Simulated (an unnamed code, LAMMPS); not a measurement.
## Liquid (Rb,Cs)F at 1000 K (104 atoms): cost and accuracy of settings

Aim: see how far forces, energy, pressure and gap of liquid (Rb,Cs)F at 1000 K (104 atoms) move when the settings change, and what each change costs. A setting counts as converged where the r.m.s. difference of forces stays under 1 % of the r.m.s. force.

Calculated with the unnamed code; Kohn-Sham DFT, PBE, PAW (set soft_2), plane waves.

## Step 1: The structure

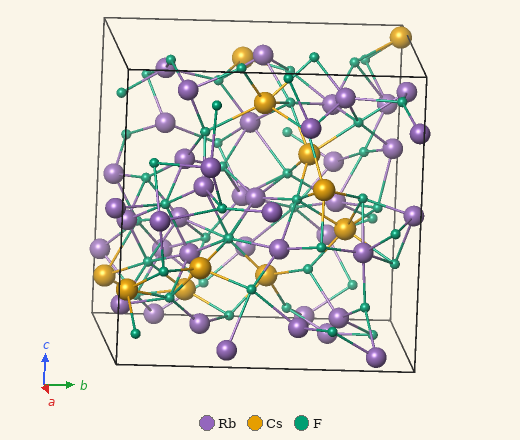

Start, viewed slightly off an axis; rubidium purple, caesium orange, fluorine teal. Some periodic images of atoms are drawn too.

The cell holds 104 atoms: 41 Rb, 11 Cs and 52 F. Cell: a = 14.809 Å, b = 14.809 Å, c = 14.809 Å, α = 90.0°, β = 90.0°, γ = 90.0°. 104 atoms (41 Rb, 11 Cs, 52 F) placed at random at 3.04 g/cm³, melted at 1800 K for 10 ps at fixed volume with the Lennard-Jones and Coulomb ion parameters for SPC/E (Joung and Cheatham, J. Phys. Chem. B 112, 9020 (2008)), full charges. Snapshot at the end of a hold of 20 ps at 1000 K and fixed volume.

Limits known from the start: The network of bonds at the start is that of the classical potential that made the cell, and needn't be the one that DFT or experiment would give. The ion parameters were fitted for water, not for melts, so the starting structure of this cell may lie well off the real melt's. Only the Γ point is sampled in the main run, in a cell whose shortest periodic width is 15 Å. Spin–orbit coupling is left out, which matters for the levels of the heavy elements.

## Step 2: Making the structure

A classical potential supplies the starting structure, since it reaches far longer times than DFT.

This step: classical MD, Lennard-Jones and Coulomb ion parameters for SPC/E (Joung and Cheatham, J. Phys. Chem. B 112, 9020 (2008)), full charges (LAMMPS 22 Jul 2025 - Update 4).

Contents of in.lmp:

```
# melt-quench of Rb41Cs11F52
units metal
atom_style charge
boundary p p p
region box block 0 14.8095 0 14.8095 0 14.8095
create_box 3 box
mass 1 85.4678   # Rb
mass 2 132.9055   # Cs
mass 3 18.9984   # F
create_atoms 1 random 41 462021 NULL overlap 2.2 maxtry 2000
create_atoms 2 random 11 462028 NULL overlap 2.2 maxtry 2000
create_atoms 3 random 52 462035 NULL overlap 2.2 maxtry 2000
pair_style lj/cut/coul/long 9.0
pair_modify mix arithmetic tail yes
pair_coeff 1 1 0.019302 3.0950   # Rb
pair_coeff 2 2 0.003897 3.6010   # Cs
pair_coeff 3 3 0.000321 4.0215   # F
set type 1 charge 1
set type 2 charge 1
set type 3 charge -1
kspace_style pppm 1.0e-4
neigh_modify delay 0 every 1 check yes
thermo_style custom step time temp pe press density
thermo_modify norm yes
timestep 0.002
thermo 100
min_style cg
minimize 1e-4 1e-4 200 2000
reset_timestep 0
velocity all create 1800 462022 mom yes dist gaussian
fix lim all nve/limit 0.05
fix lan all langevin 1800 1800 0.2 462023 zero yes
thermo 500
run 1000 post no
# [... 10 lines left out ...]
compute msd all msd com yes
thermo 2500
fix md all nvt temp 1000 1000 0.2
run 10000 post no
print "== T1000: mean square displacement over the hold $(c_msd[4]:%.2f) A^2"
unfix md
uncompute msd
write_dump all custom T1000.dump id type xs ys zs modify sort id
```

Started as:

```sh
lmp -in in.lmp -log none -nocite
```

Numbers of over 12 decimals in the logs are rounded to 6 here.

Log:

```text
LAMMPS (22 Jul 2025 - Update 4)
Created orthogonal box = (0 0 0) to (14.8095 14.8095 14.8095)
Created 41 atoms
Created 11 atoms
Created 52 atoms
PPPM initialization ...
  G vector (1/distance) = 0.30801431
  grid = 10 10 10
  estimated relative force accuracy = 7.7411179e-05
   Step          Time           Temp          PotEng         Press         Density
         0   0              0             -0.90855253     179446.02      3.0439735
        85   0.17           0             -3.911693      -10228.307      3.0439735
85 steps with 104 atoms
Minimization stats:
  Stopping criterion = energy tolerance
  Energy initial, next-to-last, final =
    -0.908552528857189  -3.91134349418052  -3.91169303503845
  Force two-norm initial, final = 94.916462 0.70593776
  Iterations, force evaluations = 85 96
   Step          Time           Temp          PotEng         Press         Density
[... 8 lines left out ...]
      3332   6.664          1810.3971     -3.6976015      8226.1872      3.0439735
      4165   8.33           1733.45       -3.6851356      10591.161      3.0439735
      4998   9.996          1839.3918     -3.6703929      12489.29       3.0439735
      5831   11.662         1628.151      -3.6748614      18204.32       3.0439735
[... 1 line left out ...]
5000 steps with 104 atoms
   Step          Time           Temp          PotEng         Press         Density
[... 5 lines left out ...]
2500 steps with 104 atoms
   Step          Time           Temp          PotEng         Press         Density
[... 2 lines left out ...]
     12500   25             1176.3621     -3.8083033      2013.5644      3.0439735
     15000   30             1011.8803     -3.7831876      3009.243       3.0439735
     17500   35             1071.1964     -3.8054248     -753.81257      3.0439735
     18500   37             874.493       -3.7958202      4802.993       3.0439735
10000 steps with 104 atoms
== T1000: mean square displacement over the hold 18.91 A^2
```

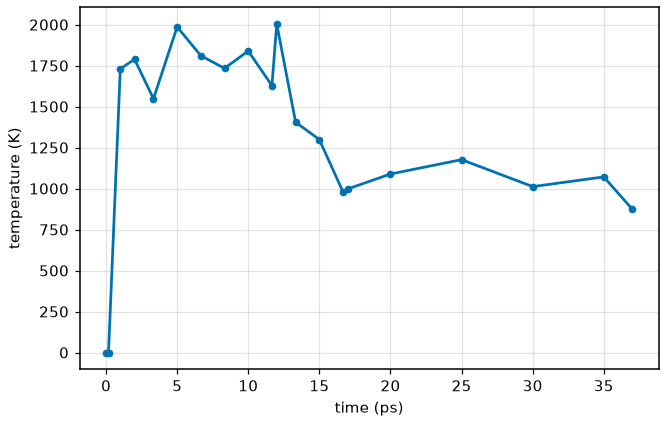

Temperature, plotted against time.

## Step 3: Plane-wave single point

The first run fixes the reference, at a cutoff of 420 eV.

Contents of input.yaml:

```yaml
crystal:
  lattice:
    - [14.8095, 0.0, 0.0]
    - [0.0, 14.8095, 0.0]
    - [0.0, 0.0, 14.8095]
  atoms:
    - { symbol: Rb, position: [0.66232, 0.76069, 0.86436] }
    - { symbol: Rb, position: [0.05312, 0.76982, 0.29391] }
    - { symbol: Rb, position: [0.70768, 0.2285, 0.88514] }
    - { symbol: Rb, position: [0.24255, 0.46449, 0.45094] }
    - { symbol: Rb, position: [0.99146, 0.50144, 0.52796] }
    - { symbol: Rb, position: [0.05028, 0.49975, 0.2456] }
    - { symbol: Rb, position: [0.729, 0.0, 0.48236] }
    - { symbol: Rb, position: [0.28198, 0.77598, 0.4459] }
    - { symbol: Rb, position: [0.93004, 0.8756, 0.03453] }
    - { symbol: Rb, position: [0.09428, 0.21808, 0.23778] }
    - { symbol: Rb, position: [0.43324, 0.94565, 0.65712] }
    - { symbol: Rb, position: [0.1681, 0.69592, 0.03615] }
    - { symbol: Rb, position: [0.72959, 0.29225, 0.56302] }
    - { symbol: Rb, position: [0.93013, 0.6258, 0.80458] }
    - { symbol: Rb, position: [0.54403, 0.97552, 0.86928] }
    - { symbol: Rb, position: [0.09233, 0.00954, 0.23252] }
    - { symbol: Rb, position: [0.98683, 0.29086, 0.67254] }
    - { symbol: Rb, position: [0.22987, 0.19866, 0.68926] }
    - { symbol: Rb, position: [0.63626, 0.771, 0.11421] }
    - { symbol: Rb, position: [0.32717, 0.24937, 0.38778] }
    - { symbol: Rb, position: [0.51153, 0.48611, 0.49228] }
    - { symbol: Rb, position: [0.5722, 0.26808, 0.3083] }
    - { symbol: Rb, position: [0.8477, 0.61811, 0.11422] }
    - { symbol: Rb, position: [0.3501, 0.74439, 0.78693] }
    - { symbol: Rb, position: [0.56313, 0.04562, 0.12842] }
    - { symbol: Rb, position: [0.90129, 0.3765, 0.04082] }
    - { symbol: Rb, position: [0.89046, 0.99489, 0.78895] }
    - { symbol: Rb, position: [0.1686, 0.94452, 0.76163] }
    - { symbol: Rb, position: [0.78593, 0.8301, 0.36284] }
    - { symbol: Rb, position: [0.33588, 0.18396, 0.89358] }
    - { symbol: Rb, position: [0.2223, 0.03399, 0.51088] }
    - { symbol: Rb, position: [0.60255, 0.30871, 0.07705] }
    - { symbol: Rb, position: [0.96822, 0.12962, 0.48332] }
    - { symbol: Rb, position: [0.08124, 0.78071, 0.54675] }
    - { symbol: Rb, position: [0.41142, 0.7542, 0.02173] }
    - { symbol: Rb, position: [0.27893, 0.47806, 0.70658] }
    - { symbol: Rb, position: [0.77901, 0.54939, 0.36663] }
    - { symbol: Rb, position: [0.51851, 0.24308, 0.61878] }
    - { symbol: Rb, position: [0.34052, 0.50701, 0.9465] }
    - { symbol: Rb, position: [0.07499, 0.20069, 0.01462] }
    - { symbol: Rb, position: [0.51323, 0.05875, 0.4062] }
    - { symbol: Cs, position: [0.56456, 0.7862, 0.40319] }
    - { symbol: Cs, position: [0.61151, 0.49582, 0.83142] }
    - { symbol: Cs, position: [0.82753, 0.68736, 0.57931] }
    - { symbol: Cs, position: [0.0981, 0.46157, 0.89346] }
    - { symbol: Cs, position: [0.80677, 0.04293, 0.22115] }
    - { symbol: Cs, position: [0.16591, 0.9809, 0.98775] }
    - { symbol: Cs, position: [0.81275, 0.28485, 0.30119] }
    - { symbol: Cs, position: [0.42066, 0.54087, 0.21526] }
    - { symbol: Cs, position: [0.52945, 0.65888, 0.64761] }
    - { symbol: Cs, position: [0.33636, 0.00693, 0.18515] }
    - { symbol: Cs, position: [0.3374, 0.27749, 0.14592] }
    - { symbol: F, position: [0.07926, 0.08296, 0.62069] }
    - { symbol: F, position: [0.16474, 0.13543, 0.84044] }
    - { symbol: F, position: [0.63045, 0.17499, 0.48347] }
    - { symbol: F, position: [0.64366, 0.29714, 0.73393] }
    - { symbol: F, position: [0.0194, 0.62696, 0.63188] }
    - { symbol: F, position: [0.97573, 0.30318, 0.88196] }
    - { symbol: F, position: [0.52228, 0.81977, 0.75884] }
    - { symbol: F, position: [0.91914, 0.54414, 0.97045] }
    - { symbol: F, position: [0.27932, 0.3663, 0.84668] }
    - { symbol: F, position: [0.70615, 0.40445, 0.96329] }
    - { symbol: F, position: [0.63581, 0.61383, 0.51128] }
    - { symbol: F, position: [0.51894, 0.18296, 0.95327] }
    - { symbol: F, position: [0.70256, 0.8285, 0.53247] }
    - { symbol: F, position: [0.22027, 0.12438, 0.10247] }
    - { symbol: F, position: [0.06379, 0.36325, 0.12276] }
    - { symbol: F, position: [0.74296, 0.63276, 0.76095] }
    - { symbol: F, position: [0.13073, 0.64942, 0.39664] }
    - { symbol: F, position: [0.25814, 0.82177, 0.91585] }
    - { symbol: F, position: [0.3821, 0.12855, 0.52769] }
    - { symbol: F, position: [0.85175, 0.11244, 0.66006] }
    - { symbol: F, position: [0.53638, 0.66996, 0.25967] }
    - { symbol: F, position: [0.9855, 0.06216, 0.10336] }
    - { symbol: F, position: [0.21608, 0.3505, 0.30118] }
    - { symbol: F, position: [0.00617, 0.87842, 0.88189] }
    - { symbol: F, position: [0.90142, 0.34193, 0.52084] }
    - { symbol: F, position: [0.93599, 0.15206, 0.30757] }
    [... 20 atom lines left out ...]
    - { symbol: F, position: [0.69916, 0.19624, 0.17874] }
    - { symbol: F, position: [0.49721, 0.89915, 0.03574] }
    - { symbol: F, position: [0.64278, 0.95025, 0.30298] }
    - { symbol: F, position: [0.45237, 0.40448, 0.34181] }
    - { symbol: F, position: [0.38333, 0.03441, 0.81356] }
    - { symbol: F, position: [0.19085, 0.61282, 0.86959] }
kpoints:
  mp_grid: { grid: [1, 1, 1] }
hamiltonian:
  xc: pbe
scf:
  occupations: { method: fixed }
output:
  forces: true
  stress: true
  populations: true
  dos:
    method: { smearing: { sigma: 0.08 } }
    de: 0.1
    projected: { site_lists: { Cs: [Cs], F: [F], Rb: [Rb] } }
  eigenvalues: true
  write_density: true
  write_potential: true
  volumetric_format: npy
```

Started as:

```sh
dft run input.yaml --threads 8 --pin off --max-ram 15872MiB --backend cpu --events-out ev --progress --plain --runs-dir out
```

Log:

```text
Engine: dft, x86_64-unknown-linux-gnu
Pseudopotentials: kind: paw
Pseudopotential: Rb, paw, valence charge 9, recommended cutoff 420 eV (normal), Rb.paw
Pseudopotential: Cs, paw, valence charge 9, recommended cutoff 420 eV (normal), Cs.paw
Pseudopotential: F, paw, valence charge 7, recommended cutoff 420 eV (normal), F.paw
[... 5 lines on functional and potentials left out ...]
Crystal: 104 atoms, lattice volume = 3248.039 Å³
Basis set: ecut = 420 eV, 63461 PW (Γ), exchange–correlation on 200×200×200 points (8 copies of the dense FFT grid, shifted against one another)
Bands: 520, of which v1, the nominal top of the filled ones, is band 416 counted from 1 (415 counted from 0)
Symmetry: 1 space group operations
Space group: P1 (ITA 1), of the structure as read, at distance tolerance 1.5e-4 Å
k-points: 1
[... 7 lines on functional and potentials left out ...]
Initial density: superposition of atomic densities (neutral atoms: chi_scale 0, normalization atom), corrected by the library's trained network
Initial wavefunctions: pseudopotential atomic-orbital guess
Functional: x = pbe(κ = 0.804, μ = 0.219515), c = pbe(β = 0.066725)
SCF iter   1: F=—  HF=-238485.363310 eV  |F-HF|=—  |Δ(HF+E_count)|=         —  Δρ=1.21e-3  dr2=8.81e-2  ethr=1.77e-3  ⟨swp⟩=5.0  Hψ=1849  notcnv=0  defer=99
preconditioner: auto → Resta (q_TF=auto, 2.174 Å⁻¹)  ε∞=2.7  [insulator: Δε(μ)=3.406 eV  Ē_g=13.625 eV  n_scr=586 (ndim 8)  ℏωp=17.8 eV  f_vac=0.259  ε∞_Penn≈2.7]
SCF iter   2: F=—  HF=-238485.354830 eV  |F-HF|=—  |Δ(HF+E_count)|=   8.48e-3  Δρ=7.40e-4  dr2=2.48e-2  ethr=1.06e-5  ⟨swp⟩=3.0  Hψ=976  notcnv=0  defer=102
SCF iter   3: F=—  HF=-238485.352981 eV  |F-HF|=—  |Δ(HF+E_count)|=   1.85e-3  Δρ=3.50e-4  dr2=9.29e-3  ethr=2.98e-6  ⟨swp⟩=2.0  Hψ=794  notcnv=0  defer=102
SCF iter   4: F=—  HF=-238485.351464 eV  |F-HF|=—  |Δ(HF+E_count)|=   1.52e-3  Δρ=1.16e-4  dr2=6.43e-4  ethr=1.12e-6  ⟨swp⟩=2.0  Hψ=764  notcnv=0  defer=102
SCF iter   5: F=—  HF=-238485.351453 eV  |F-HF|=—  |Δ(HF+E_count)|=   1.06e-5  Δρ=7.92e-5  dr2=1.47e-4  ethr=7.73e-8  ⟨swp⟩=2.0  Hψ=798  notcnv=0  defer=102
SCF iter   6: F=—  HF=-238485.351495 eV  |F-HF|=—  |Δ(HF+E_count)|=   4.15e-5  Δρ=3.46e-5  dr2=2.86e-5  ethr=1.77e-8  ⟨swp⟩=2.0  Hψ=796  notcnv=0  defer=99
SCF iter   7: F=—  HF=-238485.347291 eV  |F-HF|=—  |Δ(HF+E_count)|=   4.20e-3  Δρ=7.97e-6  dr2=2.21e-6  ethr=3.44e-9  ⟨swp⟩=2.0  Hψ=924  notcnv=0  defer=99
SCF iter   8: F=—  HF=-238485.347291 eV  |F-HF|=—  |Δ(HF+E_count)|=   6.86e-7  Δρ=5.84e-6  dr2=7.76e-7  ethr=2.66e-10  ⟨swp⟩=2.0  Hψ=796  notcnv=0  defer=99
SCF iter   9: F=-238485.347291 eV  HF=-238485.347291 eV  |F-HF|=2.65e-9  |Δ(HF+E_count)|=   1.58e-7  Δρ=9.71e-7  dr2=3.53e-8  ethr=1.20e-11  ⟨swp⟩=20.0  Hψ=5824  notcnv=0
SCF 1 converged in 9 iterations: F = -238485.347291 eV  dr2 = 3.53e-8
  greatest PAW one-centre occupation: 0.973 electrons in one spin orbital (limit 2), on the Rb atom at site 28 (counted from 0), in its partial waves of l = 0
WARN: The input density's exchange-correlation potential varies sharply where the density is thin. Do not read a vacuum level from v_tot or v_xc, or from such a field of the output density. On a cell that repeats whose density bears no net charge and no dipole along the vacuum's axis use v_es (v_loc + v_h of the components); [...]
SCF converged after 9 iterations
Free energy (F): -238485.347291 eV
Harris-Foulkes:  -238485.347291 eV  (|F-HF|=2.65e-9)
Internal energy: -238485.347291 eV  (E = F + TS)
E sigma→0 (E₀):  -238485.347291 eV
Fermi energy:    1.268081 eV
--- Per-component energies (eV) ---
  E_band       = -6358.937296
  E_kinetic    = 20236.376671
  E_local      = -70461.103847  (includes V_loc(G=0)·N_el)
  E_nonlocal   = 11236.667156
  E_hartree    = 25096.499493
  E_xc         = -11490.632305
  E_vxc        = -12410.164427  (∫ρ·V_xc dr)
  E_paw        = -173478.910219  (= ΣΔE_a)
  E_vpaw       = -5153.815440  (= ΣTr[D̂ρ^β])
  E_aug_tail   = 0.106601  (compensation charges beyond the density's cutoff)
  E_ewald      = -39624.350841
  E_smearing   = -0.000000  (= −TS)
  E_closure    = -0.000000  (closes the sum)
  Σ components = -238485.347291   (vs F -238485.347291, Δ=0.00e0)
--- Forces (eV/Å), atoms counted from 1 ---
  atom   1  Rb     0.20733653     0.18137372    -0.48536314
  atom   2  Rb    -0.08356579     0.27355091    -0.29002720
  atom   3  Rb    -0.10997621     0.16256295    -0.46453760
  atom   4  Rb     0.38509444     0.21390110     0.30820473
  atom   5  Rb     0.35604392    -0.42938986    -0.36573732
  atom   6  Rb     0.11137430    -0.15346945    -0.14292670
  atom   7  Rb     0.32236970     0.13503872     0.66784336
  atom   8  Rb     0.50315898     0.02199335    -0.05016568
  atom   9  Rb    -0.12533845    -0.14639601     0.57906937
  atom  10  Rb     0.10071874     0.71383177     0.38800787
  atom  11  Rb    -0.17116753    -0.07482062    -0.48899397
  atom  12  Rb    -0.67706534     0.62468844    -0.24841233
  atom  13  Rb     0.53769311     0.23357997     0.16344639
  atom  14  Rb    -0.15557775     0.09683408     0.24680463
[...]
atom 103  F     -0.17557786    -0.00538384    -0.47932940
  atom 104  F      0.12844724    -0.20992781    -0.13336188
  max |Σ_I F_I| component: 6.60e-5 eV/Å
--- Stress (GPa, compression-positive) ---
       -0.159890      -0.041575       0.071529
       -0.041575      -0.264959       0.280810
        0.071529       0.280810      -0.215341
  P = ⅓ Tr σ = -0.2134 GPa (-2.134 kbar)
--- Band table (eV) ---
  k-point 0: bands = ["-24.5887", "-24.5512", "-24.3684", "-24.2291", [... 504 levels ...], "8.8227", "8.8442", "8.8677", "8.8751", "8.8867", "8.9075", "8.9538", "8.9766", "8.9829", "9.0202", "9.0308", "9.0378"]
--- Löwdin populations: 104 sites ---
  site symbol       q [e]
     0     Rb      8.1221
     1     Rb      8.1230
     2     Rb      8.1104
[...]
103      F      7.7916
  spilling = 0.006075 (of n_electrons = 832.000000)
```

Elapsed: 21 s, on 8 threads of Intel Xeon Platinum 8488C (Sapphire Rapids), shared host; peak memory 4.6 GiB.

The program notes that the exchange-correlation potential is rough where the density is thin.

Read from the output:

```
free energy                                      : -238485.3473 eV
free energy per atom                             : -2293.1283 eV/atom
SCF cycles                                       : 9
pressure                                         : -0.2134 GPa
r.m.s. force component                           : 0.3159 eV/Å
longest force                                    : 1.09 eV/Å
Fermi energy                                     : 1.268 eV
gap (highest filled to lowest empty level) : 3.426 eV
spilling of the projection                       : 0.006075
```

The r.m.s. force component of 0.32 eV/Å and the pressure of -0.21 GPa set the scale for the differences below.

## Step 4: Functional LDA

LDA has no gradient correction and tends to overbind.

This step: Kohn-Sham DFT, LDA, PAW (set soft_2), plane waves (unnamed code).

input.yaml, the sections that differ from step 3:

```yaml
hamiltonian:
  xc: lda
output:
  forces: true
  stress: true
  populations: intrinsic
  dos:
    method: { smearing: { sigma: 0.1 } }
    de: 0.1
    projected: { site_lists: { Cs: [Cs], F: [F], Rb: [Rb] } }
  eigenvalues: true
# crystal, kpoints, scf: as in step 3
```

Log:

```text
[...]
Crystal: 104 atoms, lattice volume = 3248.039 Å³
Basis set: ecut = 420 eV, 63461 PW (Γ)
Bands: 520, of which v1, the nominal top of the filled ones, is band 416 counted from 1 (415 counted from 0)
Symmetry: 1 space group operations
[...]
k-points: 1
[...]
SCF iter   1: F=—  HF=-231938.073462 eV  |F-HF|=—  |Δ(HF+E_count)|=         —  Δρ=1.17e-2  dr2=3.56e0  ethr=1.77e-3  ⟨swp⟩=5.0  Hψ=1847  notcnv=0  defer=99
[...]
SCF iter  10: F=—  HF=-231937.195874 eV  |F-HF|=—  |Δ(HF+E_count)|=   2.99e-7  Δρ=2.68e-6  dr2=1.58e-7  ethr=1.20e-11  ⟨swp⟩=20.0  Hψ=3616  notcnv=0
SCF iter  11: F=-231937.195874 eV  HF=-231937.195874 eV  |F-HF|=8.21e-9  |Δ(HF+E_count)|=   1.26e-8  Δρ=6.00e-7  dr2=1.18e-8  ethr=1.20e-11  ⟨swp⟩=3.0  Hψ=1465  notcnv=0
SCF 1 converged in 11 iterations: F = -231937.195874 eV  dr2 = 1.18e-8
[...]
SCF converged after 11 iterations
Free energy (F): -231937.195874 eV
[...]
Internal energy: -231937.195874 eV  (E = F + TS)
E sigma→0 (E₀):  -231937.195874 eV
Fermi energy:    0.872226 eV
[...]
Σ components = -231937.195874   (vs F -231937.195874, Δ=0.00e0)
--- Forces (eV/Å), atoms counted from 1 ---
  atom   1  Rb     0.05375266     0.08525129    -0.49596862
  atom   2  Rb     0.02009726     0.19120388    -0.28307594
  atom   3  Rb    -0.33645421     0.41074387    -0.49581340
  atom   4  Rb     0.43671733     0.09052907     0.33800798
[...]
atom 104  F      0.14446080    -0.38748444     0.06427521
  max |Σ_I F_I| component: 5.54e-4 eV/Å
--- Stress (GPa, compression-positive) ---
       -2.634837      -0.086173      -0.008180
       -0.086173      -2.885735       0.235113
       -0.008180       0.235113      -2.709866
  P = ⅓ Tr σ = -2.7435 GPa (-27.435 kbar)
--- Band table (eV) ---
[...]
--- intrinsic populations: 104 sites ---
  site symbol       q [e]
     0     Rb      8.1306
     1     Rb      8.1337
     2     Rb      8.1171
[...]
103      F      7.8870
  spilling = -0.000000 (of n_electrons = 832.000000)
```

Run time: 21 s. Hardware: 8 threads; peak memory 4.2 GiB; 2.6 min of CPU time.

Forces differ from the reference by 104 meV/Å r.m.s., 33 % of their size; the pressure by -2.5 GPa and the gap by -0.18 eV.

(Continued in part 2 of 3.)

[Logs are printed without paths, hosts, clocks, repeated set-up lines and the standing remarks that a program may print on its own settings, such as how far it seeks lower states.]

[Hosts, paths, dates, database ids (printed as entryN), source tags and the programs' standing remarks are cut or masked in the printed files.]
